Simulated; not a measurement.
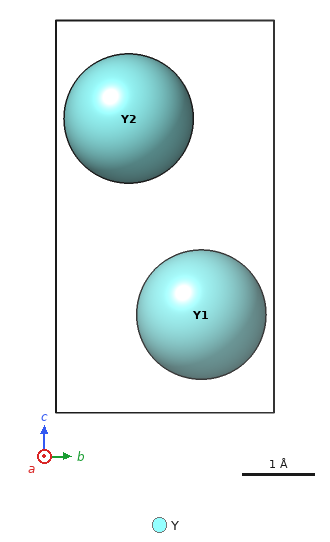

*The structure as given in the input (spheres-only view of the cell of the calculation, along the a axis; atoms are numbered from 1 in the order of the input).*

**Single-point calculation of Y**

The run: single-point calculation of Y (2 atoms in the cell). Method and program: DFT, LDA, dispersion d3bj, all-electron LAPW, spin-orbit coupling.

The structure derives from an entry of the Crystallography Open Database. Figures and captions count atoms from 1; the log counts them from 0 in places.

Input:
```yaml
crystal:
  lattice:
    - [3.54229564301, 0.0, 0.0]
    - [-1.7711478215, 3.06771801456, 0.0]
    - [0.0, 0.0, 5.51616578723]
  atoms:
    - { symbol: "Y", position: [0.333333333333, 0.666666666667, 0.25] }
    - { symbol: "Y", position: [0.666666666667, 0.333333333333, 0.75] }
kpoints:
  mp_grid: { grid: [10, 10, 6] }
scf:
  occupations: { method: fermi_dirac, width: 0.08 }
hamiltonian:
  xc: lda
  pseudopotentials: { kind: all_electron, lapw: { basis_error: 0.001 } }
  dispersion: d3bj
magnetization:
  noncollinear: true
  spin_orbit: true
output:
  forces: true
  stress: true
  eigenvalues: true
  eigenstates:
    nscf_kmesh: { grid: [14, 14, 8] }
    de_dk: true
    e_range: [-14, 14]
checkpoint:
  write: ck
  write_wavefunctions: false
```

Launch command:
```bash
dft run input.yaml --threads 1 --pin off --max-ram 3072MiB --backend cpu --events-out ev --progress --plain --runs-dir out
```

What the program printed:
```
Warning: the engine holds no damping parameters fitted to this dispersion correction and functional, so the run takes those fitted to pbe (hamiltonian.dispersion, under Limitations)
LAPW: plane waves up to 6.150 Å⁻¹, error target 1.0e-3 eV per atom; Dirac's equation on spinors; Y in spheres of 1.717 Å, 21 of its electrons in bands (how accurate: hamiltonian.pseudopotentials.lapw.basis_error, Limitations)
Engine: dft, x86_64-unknown-linux-gnu
Pseudopotentials: kind: all_electron
Pseudopotential: Y, LAPW, valence charge 21, lapw/all_electron/dirac/gaussian/Y, Dirac's equation, gaussian nucleus
Functional definition: SPW92
  exchange = slater_x
  correlation = pw_c
non-collinear run that drives no moment, with spin-orbit: no starting moment large enough to seed its density (crystal.atoms[].spin), no starting occupations that ask for one, no magnetisation constraint and no magnetic field, so the semilocal B_xc is pinned to zero
Crystal: 2 atoms, lattice volume = 59.943 Å³
Basis set: ecut = 144.0838332970819 eV, 251 PW (Γ), exchange–correlation at level 2
Bands: 52, of which v1, the nominal top of the filled ones, is band 42 counted from 1 (41 counted from 0)
Symmetry: 24 space group operations + 24 with time reversal
Magnetic group: BNS 194.264 (UNI 1494), of the structure as read, at distance tolerance 3.9e-5 Å
k-points: 56 of 600
Non-local potential: Y, projectors of the file, none
Initial density: superposition of atomic densities (chi_scale 0.1, normalization cell)
Initial wavefunctions: plane waves of lowest kinetic energy (no species holds an atomic orbital)
Functional: x = slater, c = lda
iter 1 solved again at ethr=1.19e-4 eV; its pass at ethr=1.00e-1 eV (dr2=5.00e-2 eV) is discarded
SCF iter   1: F=—  HF=-184053.160010 eV  |F-HF|=—  |Δ(HF+E_count)|=         —  Δρ=8.89e-3  dr2=5.05e-2  dr2_m=0.00e0 (ungated)  ethr=1.19e-4  |M|=0.00e0 ∫|m|=0.00e0 μB  β_m=0.30  ⟨swp⟩=3.1  Hψ=18363  notcnv=0
preconditioner: auto → Kerker (q_TF=auto, 2.571 Å⁻¹)  [metal: Δε(μ)=0.036 eV  Ē_g=3.141 eV  σ=0.080 eV  W_gap=0.11  n_scr=22 (ndim 8)  ℏωp=11.7 eV  f_vac=0.000  D(μ)=3.34/eV (n_scr^D=34)]
spin=Noncollinear: Kerker preconditioning applied to the charge; magnetization (m_x, m_y, m_z) channels mix plain (no charge-response kernel on spin).
SCF iter   2: F=—  HF=-184053.129157 eV  |F-HF|=—  |Δ(HF+E_count)|=   3.09e-2  Δρ=6.97e-3  dr2=3.25e-2  dr2_m=0.00e0 (ungated)  ethr=1.19e-4  |M|=0.00e0 ∫|m|=0.00e0 μB  β_m=0.52  ⟨swp⟩=2.0  Hψ=9106  notcnv=0
SCF iter   3: F=—  HF=-184053.115878 eV  |F-HF|=—  |Δ(HF+E_count)|=   1.33e-2  Δρ=3.19e-3  dr2=7.88e-3  dr2_m=0.00e0 (ungated)  ethr=7.73e-5  |M|=0.00e0 ∫|m|=0.00e0 μB  β_m=0.74  ⟨swp⟩=2.0  Hψ=9112  notcnv=0
SCF iter   4: F=—  HF=-184053.116440 eV  |F-HF|=—  |Δ(HF+E_count)|=   5.62e-4  Δρ=9.83e-4  dr2=8.96e-4  dr2_m=0.00e0 (ungated)  ethr=1.88e-5  |M|=0.00e0 ∫|m|=0.00e0 μB  β_m=0.81  ⟨swp⟩=2.0  Hψ=9112  notcnv=0
iter 5 solved again at ethr=1.65e-7 eV; its pass at ethr=2.13e-6 eV (dr2=6.91e-5 eV) is discarded
SCF iter   5: F=—  HF=-184053.116474 eV  |F-HF|=—  |Δ(HF+E_count)|=   3.36e-5  Δρ=2.82e-4  dr2=6.91e-5  dr2_m=0.00e0 (ungated)  ethr=1.65e-7  |M|=0.00e0 ∫|m|=0.00e0 μB  β_m=0.89  ⟨swp⟩=2.0  Hψ=15084  notcnv=0
SCF iter   6: F=—  HF=-184053.116474 eV  |F-HF|=—  |Δ(HF+E_count)|=   5.18e-7  Δρ=1.07e-4  dr2=9.31e-6  dr2_m=0.00e0 (ungated)  ethr=1.64e-7  |M|=0.00e0 ∫|m|=0.00e0 μB  β_m=0.94  ⟨swp⟩=2.0  Hψ=9110  notcnv=0
SCF iter   7: F=—  HF=-184053.116474 eV  |F-HF|=—  |Δ(HF+E_count)|=  7.57e-10  Δρ=1.44e-5  dr2=1.68e-7  dr2_m=0.00e0 (ungated)  ethr=2.22e-8  |M|=0.00e0 ∫|m|=0.00e0 μB  β_m=0.97  ⟨swp⟩=2.0  Hψ=9110  notcnv=0
SCF iter   8: F=—  HF=-184053.116474 eV  |F-HF|=—  |Δ(HF+E_count)|=   6.64e-9  Δρ=4.48e-6  dr2=1.50e-8  dr2_m=0.00e0 (ungated)  ethr=3.99e-10  |M|=0.00e0 ∫|m|=0.00e0 μB  β_m=0.99  ⟨swp⟩=3.0  Hψ=9278  notcnv=0
SCF iter   9: F=—  HF=-184053.116474 eV  |F-HF|=—  |Δ(HF+E_count)|=  3.78e-10  Δρ=8.99e-7  dr2=5.36e-10  dr2_m=0.00e0 (ungated)  ethr=3.56e-11  |M|=0.00e0 ∫|m|=0.00e0 μB  β_m=0.96  ⟨swp⟩=2.9  Hψ=9246  notcnv=0
SCF iter  10: F=—  HF=-184053.116474 eV  |F-HF|=—  |Δ(HF+E_count)|=  5.82e-11  Δρ=2.48e-7  dr2=3.08e-11  dr2_m=0.00e0 (ungated)  ethr=5.00e-12 (applied; sched 1.28e-12)  |M|=0.00e0 ∫|m|=0.00e0 μB  β_m=0.98  ⟨swp⟩=2.0  Hψ=9110  notcnv=0
SCF iter  11: F=-184053.116474 eV  HF=-184053.116474 eV  |F-HF|=1.16e-10  |Δ(HF+E_count)|=  2.91e-11  Δρ=6.44e-8  dr2=2.47e-12  dr2_m=0.00e0 (ungated)  ethr=5.00e-12 (applied; sched 1.00e-12)  |M|=0.00e0 ∫|m|=0.00e0 μB  ⟨swp⟩=2.0  Hψ=9110  notcnv=0
SCF 1 converged in 11 iterations: F = -184053.116474 eV  dr2 = 2.47e-12
```

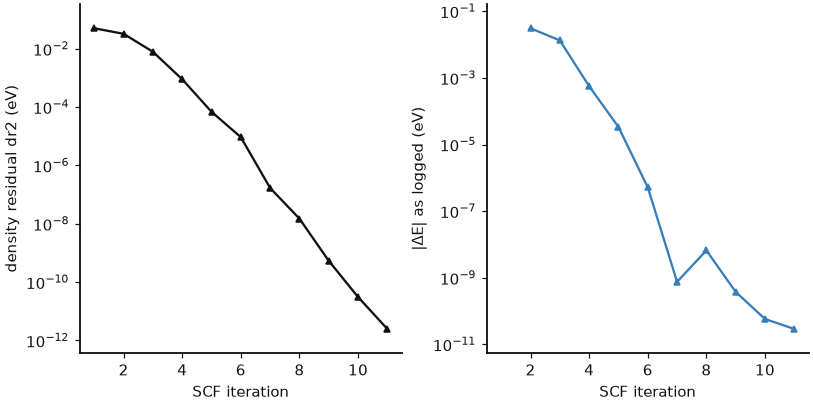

*Convergence of the self-consistent field: density residual dr2 and size of the energy change against the SCF iteration.*

The residual falls at every step.

```
NSCF: frozen V_eff on 120 k-points
SCF converged after 11 iterations
Magnetization: |M| = 0.0000 μB,  M = (+0.0000, +0.0000, +0.0000) μB
Absolute magnetization: 0.0000 μB (∫|m|)
  site 0: m = (+0.0000, +0.0000, +0.0000) μB, |m| = 0.0000 μB  (R = 1.72 Å)
  site 1: m = (+0.0000, +0.0000, +0.0000) μB, |m| = 0.0000 μB  (R = 1.72 Å)
Free energy (F): -184053.116474 eV
Harris-Foulkes:  -184053.116474 eV  (|F-HF|=1.16e-10)
Internal energy: -184053.043854 eV  (E = F + TS)
E sigma→0 (E₀):  -184053.080164 eV
Entropy (-TS):   -0.072620 eV (-36.310 meV/atom)
Fermi energy:    11.758392 eV
--- Per-component energies (eV) ---
  E_band       = -2859.772346
  E_kinetic    = 189827.281857
  E_xc         = -5762.854994
  E_electrostatic = -368116.734130  (all electrons and nuclei)
  E_disp       = -0.736587  (pairwise vdW)
  E_smearing   = -0.072620  (= −TS)
  E_closure    = 0.000000  (closes the sum)
  E_atoms      = -184042.102115  (free atoms, spherical and without spin; not in F)
  Σ components = -184053.116474   (vs F -184053.116474, Δ=0.00e0)
  Basis errors (estimates in eV, not in F): energy 1.3e-4 per atom: plane waves 1.1e-4 (5.7e-5 summed), levels above the bands 1.3e-17, relativity 1.7e-9, radial functions 1.6e-5, core shells 2.5e-7; eigenvalues (radial functions only) 9.0e-7; not estimated: angular momenta, meshes, grids; target (lapw.basis_error) 1.0e-3; muffin-tin radii Y 1.717 Å
--- Forces (eV/Å), atoms counted from 1 ---
  atom   1  Y      0.00000000     0.00000000     0.00000000
  atom   2  Y     -0.00000000    -0.00000000    -0.00000000
  max |Σ_I F_I| component: 4.16e-17 eV/Å
--- Stress (GPa, compression-positive) ---
       -2.039790      -0.000000       0.000000
        0.000000      -2.039790      -0.000000
        0.000000      -0.000000      -2.072382
  P = ⅓ Tr σ = -2.0507 GPa (-20.507 kbar)
--- Band table (eV; the first three rows and the last of 56) ---
  k-point 0: bands = ["-134.9731", "-134.9731", "-134.9731", "-134.9731", "-134.9671", "-134.9671", "-134.9671", "-134.9671", "-132.8261", "-132.8261", "-132.8261", "-132.8261", "-132.8246", "-132.8246", "-132.8246", "-132.8246", "-132.8186", "-132.8186", "-132.8186", "-132.8186", "-30.5654", "-30.5654", "-30.4509", "-30.4509", "-11.6573", "-11.6573", "-11.2678", "-11.2678", "-10.3027", "-10.3027", "-9.9091", "-9.9091", "-9.7776", "-9.7776", "-9.7424", "-9.7424", "6.9793", "6.9793", "9.7531", "9.7531", "13.0600", "13.0600", "13.4834", "13.4834", "13.5512", "13.5512", "13.9207", "13.9207", "14.1678", "14.1678", "14.2457", "14.2457"]
  k-point 1: bands = ["-134.9731", "-134.9731", "-134.9731", "-134.9731", "-134.9671", "-134.9671", "-134.9671", "-134.9671", "-132.8261", "-132.8261", "-132.8261", "-132.8261", "-132.8246", "-132.8246", "-132.8246", "-132.8246", "-132.8186", "-132.8186", "-132.8186", "-132.8186", "-30.5578", "-30.5578", "-30.4587", "-30.4587", "-11.6274", "-11.6274", "-11.2901", "-11.2901", "-10.2727", "-10.2727", "-9.9003", "-9.9003", "-9.7880", "-9.7880", "-9.7865", "-9.7865", "7.1821", "7.1821", "9.6671", "9.6671", "12.8210", "12.8210", "13.3790", "13.3790", "13.4346", "13.4346", "13.7298", "13.7298", "13.9984", "13.9984", "14.0664", "14.0664"]
  k-point 2: bands = ["-134.9731", "-134.9731", "-134.9731", "-134.9731", "-134.9671", "-134.9671", "-134.9671", "-134.9671", "-132.8261", "-132.8261", "-132.8261", "-132.8261", "-132.8246", "-132.8246", "-132.8246", "-132.8246", "-132.8186", "-132.8186", "-132.8186", "-132.8186", "-30.5371", "-30.5371", "-30.4798", "-30.4798", "-11.5484", "-11.5484", "-11.3536", "-11.3536", "-10.1856", "-10.1856", "-9.9065", "-9.9065", "-9.8765", "-9.8765", "-9.8108", "-9.8108", "7.7475", "7.7475", "9.2761", "9.2761", "12.5642", "12.5642", "13.2495", "13.2495", "13.2953", "13.2953", "13.3480", "13.3480", "13.6622", "13.6622", "13.7180", "13.7180"]
  k-point 55: bands = ["-134.9731", "-134.9731", "-134.9731", "-134.9731", "-134.9671", "-134.9671", "-134.9671", "-134.9671", "-132.8261", "-132.8261", "-132.8261", "-132.8261", "-132.8246", "-132.8246", "-132.8246", "-132.8246", "-132.8186", "-132.8186", "-132.8186", "-132.8186", "-30.4505", "-30.4505", "-30.4505", "-30.4505", "-11.6489", "-11.6489", "-11.6234", "-11.6234", "-10.3800", "-10.3800", "-10.2126", "-10.2126", "-10.0754", "-10.0754", "-9.9330", "-9.9330", "10.9471", "10.9471", "10.9822", "10.9822", "11.6508", "11.6508", "11.6903", "11.6903", "12.2680", "12.2680", "12.3337", "12.3337", "14.5650", "14.5650", "14.6138", "14.6138"]
--- Fermi surface from the table of eigenstates, both spin states counted (twice the sheets' area in a run without spin) ---
  How far the three rows differ hints at the mesh's error and does not bound it.
  reading                E - E_F (eV)   area (Å⁻²)  resistivity times mean free path along x, y, z (Ω·m²), under one mean free path over the surface
  by tetrahedra                0.0020       34.068  1.2272e-15  1.2272e-15  5.8365e-16
  by the states' slopes        0.0054       26.603  1.3748e-15  1.3748e-15  8.6525e-16
  on every second point       -0.0111       28.255  1.2180e-15  1.2180e-15  8.8441e-16
```

Summary:

- outcome: converged
- space group (tolerance 0.01 Å): P6₃/mmc (194)
- electrons in bands (core shells apart): 42
- free energy: −184053.1165 eV
- Fermi energy: 11.758 eV
- net moment of the cell: 0.00 μB
- integrated absolute moment: 0.00 μB
- pressure: −2.05 GPa
- largest force (length of the vector): under 0.001 eV/Å
- hardware: 1 thread of Intel Xeon (Granite Rapids), 64 GiB of memory available, shared host
- wall time: 96 s
- peak memory: 0.56 GiB

Settings chosen away from the usual ones: hamiltonian.dispersion = "d3bj". Notes on the run: the dispersion correction has no parameters fitted for this combination and takes those fitted for PBE.
